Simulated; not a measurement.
# The hydrogen interstitial H_i (bond centre, by Br) in LiBr (Fm-3m) at charge +1, part 2 of 2

Wanted: the geometry of H_i (bond centre, by Br) at charge +1 in LiBr (Fm-3m), and the states that it brings. We take a cell of 64 host atoms with 1 H put in.

Plane-wave PAW DFT, PBE; relaxation and single points of a defect supercell at fixed charge in a uniform background.

So far. Step 2 (Geometry, PBE): Among the atoms that came to bonding distance: Br46–H65 1.72 Å (from 3.08).

## (3) Single point

Level of this step: plane-wave PAW DFT, PBE; single point of a charged defect supercell on the structure relaxed with PBE.

This run also reports how far each state near the gap is spread.

The input, qp1.point/input.yaml:

```yaml
crystal:
  checkpoint: "../qp1.relax_smeared.run"
  host: checkpoint
total_charge: 1
basis:
  ecutwfc: 420
  xc_grid: 2
hamiltonian:
  xc: pbe
kpoints:
  mp_grid: { grid: [1, 1, 1] }
scf:
  occupations: { method: fermi_dirac, width: 0.01 }
  max_iter: 100
output:
  forces: true
  eigenvalues: true
  charged_corrections:
    epsilon: 3.56
    static_epsilon: 12.63
    defect_position: [0.375, 0.5, 0.5]
  eigenstates: { localisation: true }
  populations: true
  band_densities: [{ bands: [v1, v1] }, { bands: [c1, c1] }]
  write_density: true
  write_potential: true
  volumetric_format: npy
checkpoint:
  read: "../qp1.relax_smeared.run"
  write: "../qp1.point.run"
  compress: false
  write_wavefunctions: false
  write_every: 100000
```

Run with:

```bash
> dft run input.yaml --threads 4 --pin off --max-ram 7536MiB --backend cpu --events-out ev --progress --plain --runs-dir out
```

Numbers of over 12 decimals in the logs are rounded to 6 here.

Output:

```text
[...]
crystal.checkpoint: the structure is that of <dir>, a `relax` run, at its step 13: its result, under pbe at a charge of 1 e; 65 atoms read, 0 with a starting moment; crystal.structure_sha256 for this input is
[...]
Crystal: 65 atoms, lattice volume = 1337.458 Å³
Basis set: ecut = 420 eV, 26001 PW (Γ), exchange–correlation on 150×150×150 points (8 copies of the dense FFT grid, shifted against one another)
Bands: 225, of which v1, the nominal top of the filled ones, is band 160 counted from 1 (159 counted from 0)
Symmetry: 1 space group operations
[...]
k-points: 1
[...]
Stability of the state it starts from, as read at its close in the unpolarized treatment: not read negative (Ritz values of 1 − χ₀K, real part plus size of imaginary part, from 1.1 to 1.4, by its mixing steps under no symmetry)
[...]
SCF iter   1: F=—  HF=-95728.591884 eV  |F-HF|=—  |Δ(HF+E_count)|=         —  Δρ=7.27e-7  dr2=1.79e-8  ethr=1.77e-11  ⟨swp⟩=5.0  Hψ=537  notcnv=0
[...]
SCF iter   2: F=-95728.591884 eV  HF=-95728.591884 eV  |F-HF|=2.62e-10  |Δ(HF+E_count)|=  3.06e-10  Δρ=4.07e-7  dr2=4.17e-9  ethr=5.60e-12  ⟨swp⟩=7.0  Hψ=1043  notcnv=0
SCF 1 converged in 2 iterations: F = -95728.591884 eV  dr2 = 4.17e-9
[...]
SCF converged after 2 iterations
Free energy (F): -95728.591884 eV
[...]
Internal energy: -95728.591884 eV  (E = F + TS)
E sigma→0 (E₀):  -95728.591884 eV
Fermi energy:    4.293442 eV
[...]
--- Forces (eV/Å), atoms counted from 1 ---
  atom   1  Li    -0.00019368    -0.00024844    -0.00004711
  atom   2  Li     0.00000374    -0.00020077    -0.00043342
  [... 16 atoms left out ...]
  atom  19  Li     0.00016802    -0.00015146     0.00005420
  [... 7 atoms left out ...]
  atom  27  Li     0.00017666    -0.00027160    -0.00058563
  atom  28  Li     0.00001126     0.00042452    -0.00009563
  [... 2 atoms left out ...]
  atom  31  Br     0.00025035    -0.00019216    -0.00009255
  [... 14 atoms left out ...]
  atom  46  Br     0.00061255    -0.00059170    -0.00007690
  [... 6 atoms left out ...]
  atom  53  Br     0.00004650     0.00006312     0.00073062
  [... 3 atoms left out ...]
  atom  57  Li     0.00002274     0.00077568     0.00085380
  [... 3 atoms left out ...]
  atom  61  Br     0.00014077     0.00015509    -0.00063438
  atom  62  Br    -0.00014026    -0.00013294    -0.00010733
  [... 2 atoms left out ...]
  atom  65  H      0.00132665    -0.00123509    -0.00024125
  max |Σ_I F_I| component: 7.54e-5 eV/Å
--- Charged-cell corrections in eV (Makov–Payne, q = +1.000 e, ε = 3.560 of the electrons, 12.630 with the ions) ---
[...]
E_corr1          = +0.520815  (monopole, q²α_M/2εL)
  F Makov-Payne    = n/a  (the rows are of the electrons' constant alone; dft place-levels tells what screens the charge)
[...]
--- Band table (eV) ---
[...]
--- Löwdin populations: 65 sites ---
  site symbol       q [e]
     0     Li      2.3820
     1     Li      2.3841
  [... 16 atoms left out ...]
    18     Li      2.3878
  [... 7 atoms left out ...]
    26     Li      2.3878
    27     Li      2.3832
  [... 2 atoms left out ...]
    30     Br      7.2596
  [... 14 atoms left out ...]
    45     Br      7.2622
  [... 6 atoms left out ...]
    52     Br      7.5517
  [... 3 atoms left out ...]
    56     Li      2.3784
  [... 3 atoms left out ...]
    60     Br      7.5518
    61     Br      7.5462
  [... 2 atoms left out ...]
    64      H      0.9021
  spilling = 0.005853 (of n_electrons = 320.000000)
--- Band densities, each state counted as filled ---
  window                                       electrons  max residual (eV)  cut levels
  bands: [v1, v1]                               2.000000             1.8e-9           0
  bands: [c1, c1]                               2.000000             1.4e-5           0
```

Elapsed: 2.9 s, on 4 threads of Intel Xeon 6975P-C (Granite Rapids), shared host; peak memory 1.3 GiB; 9.9 s of CPU time.

From eigenstates.tsv, first k-point; energies on the run's zero. The participation number counts the atoms that a state is spread over, of 65; bands count from 0.

```
spin  band  energy (eV)  occupation  participation  largest share on  share
both   154        1.827        2.00           20.4               Br8   0.06
both   155        1.848        2.00           19.0              Br13   0.08
both   156        1.851        2.00           19.2              Br16   0.06
both   157        2.021        2.00           35.3              Br22   0.04
both   158        2.034        2.00           37.2              Br47   0.04
both   159        2.041        2.00           36.0              Br39   0.04
both   160        6.541        0.00           10.9               H65   0.19
both   161        7.130        0.00           51.0               H65   0.05
both   162        7.650        0.00           60.5              Li19   0.02
both   163        7.692        0.00           59.2              Li25   0.02
both   164        7.695        0.00           60.0              Li35   0.02
```

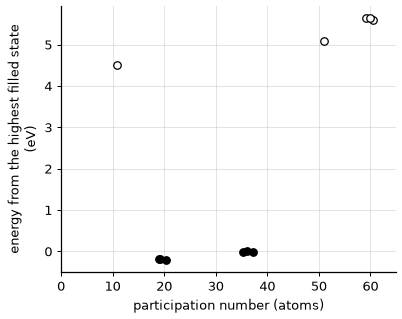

States next to the filling edge at the first k-point: energy against spread. Filled marks are occupied, open marks empty.

Under PBE at the zone centre alone, the highest filled state is spread over 36 of 65 atoms, and the lowest empty one, 4.50 eV above it, is spread over 11 of 65 atoms.

Valence electrons by atom (Löwdin), nearest atoms first, with the excess over far atoms of the same element, which can also hold differences between inequivalent host sites (the log counts sites from 0):

```
atom  distance from the centre (Å)  electrons  excess
Br31                          1.22      7.260  -0.287
 H65                          1.36      0.902       -
Li57                          1.69      2.378  -0.005
Br46                          2.84      7.262  -0.285
Br61                          3.08      7.552   0.005
Br53                          3.09      7.552   0.005
Br62                          3.11      7.546  -0.001
Li27                          3.19      2.388   0.005
```

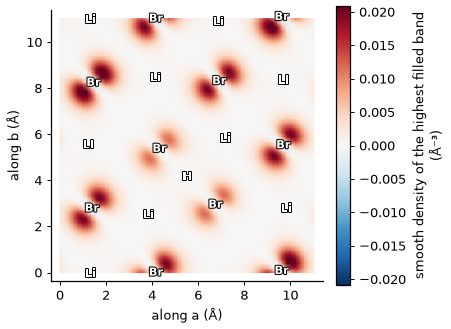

Smooth density of the highest filled band in the ab plane at fractional z = 0.500, through the centre, with atoms of Li and Br and H within 0.45 Å of it.

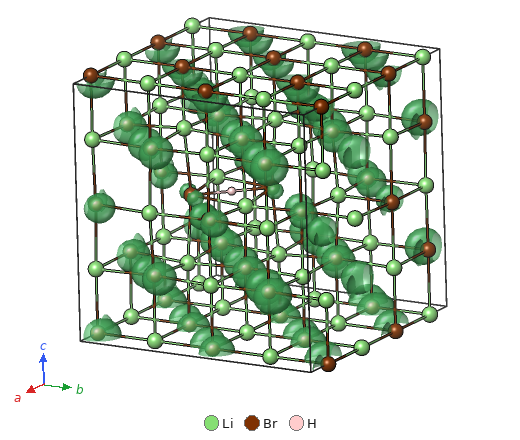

Surface of smooth density of the highest filled band = 0.008 Å⁻³, which holds about 50 % of the integral of its size.

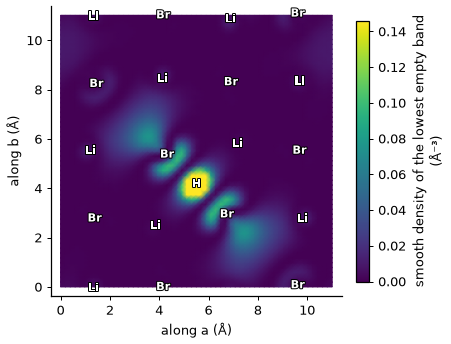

Smooth density of the lowest empty band in the ab plane at fractional z = 0.500, through the centre, with atoms of Li and Br and H within 0.45 Å of it.

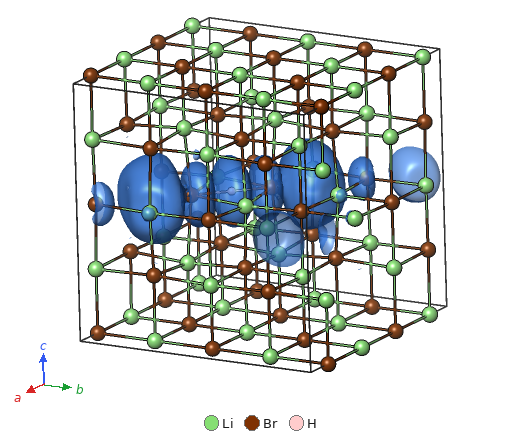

Surface of smooth density of the lowest empty band = 0.0043 Å⁻³, which holds about 70 % of the integral of its size.

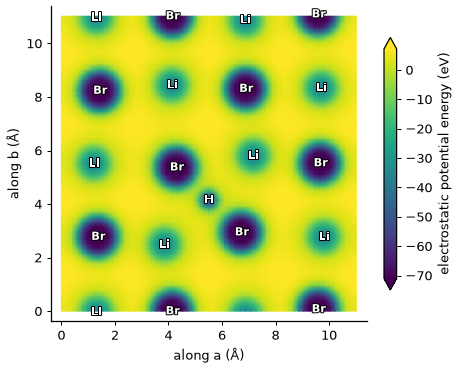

Electrostatic potential energy in the ab plane at fractional z = 0.500, through the centre, with atoms of Li and Br and H within 0.45 Å of it. With pseudopotentials it is smooth inside the atoms' cores, unlike the true potential.

From the caveats of place-levels on the PBE run of this state at the zone centre alone, each cut to its opening words:

- charge +1: it parts from the run at its places by a charge that spreads by about 2.6 Å along one vector (1.9 Å or more is wide), by the spins about the atoms, where the [...]
- charge +1: its only k-point is the zone centre, where a defect's energies can be off by tenths of an eV or more

## (4) Outcome

- charge: +1
- total moment: none, the run has no spin polarisation
- energy gained in the first finished relaxation of this state as set up: 2.07 eV, from the start as set up
- largest displacement from the places given at the start: 1.35 Å
- neighbours of H65: Br 1.71, Br 1.72, Li 2.35, Li 2.35, Br 3.38, Br 3.38, Br 3.38, Br 3.38 Å
- highest filled state at the first k-point: spread over 36 of 65 atoms
- lowest empty state at the first k-point: 4.50 eV above it, spread over 11 of 65 atoms

What this shows: At charge +1 the cell relaxes by 2.07 eV from its start (a figure that depends in part on that start) in its first finished relaxation; after the last one (PBE) atoms stand up to 1.35 Å from the places given at the start; at the first k-point the highest filled state is spread over 36 of 65 atoms and the lowest empty one lies 4.50 eV above it. place-levels (PBE) holds charge +1 at 0 μB. The energy fell by 2.068 eV from the randomly displaced start; against the sites as typed, H65 ends farthest off, by 1.35 Å, once the mean shift is taken out. H65 ends 1.36 Å from where it was put, so the defect's name tells the start alone. Against a neutral run at the same places, place-levels reads the difference in charge as wide (2.62 Å where it is widest against the cell, wide from 1.91 Å); the carrier so read can be that of either run. What this leaves open: sampling at the zone centre alone can move energies of charged and open-shell states by tenths of an eV or more in cells of this size; PBE makes the gap too small and tends to spread out bound carriers.

[Logs are printed without paths, hosts, clocks, repeated set-up lines and the standing remarks that a program may print on its own settings, such as how far it seeks lower states.]

[Hosts, paths, dates, database ids (printed as entryN), source tags and the programs' standing remarks are cut or masked in the printed files.]

[A defect's name tells the site on which it was built; relaxed atoms can leave that site.]

[For some hosts the program warned that the k-mesh of the response run may be too coarse for force constants and the static dielectric constant; such warnings are not shown here.]
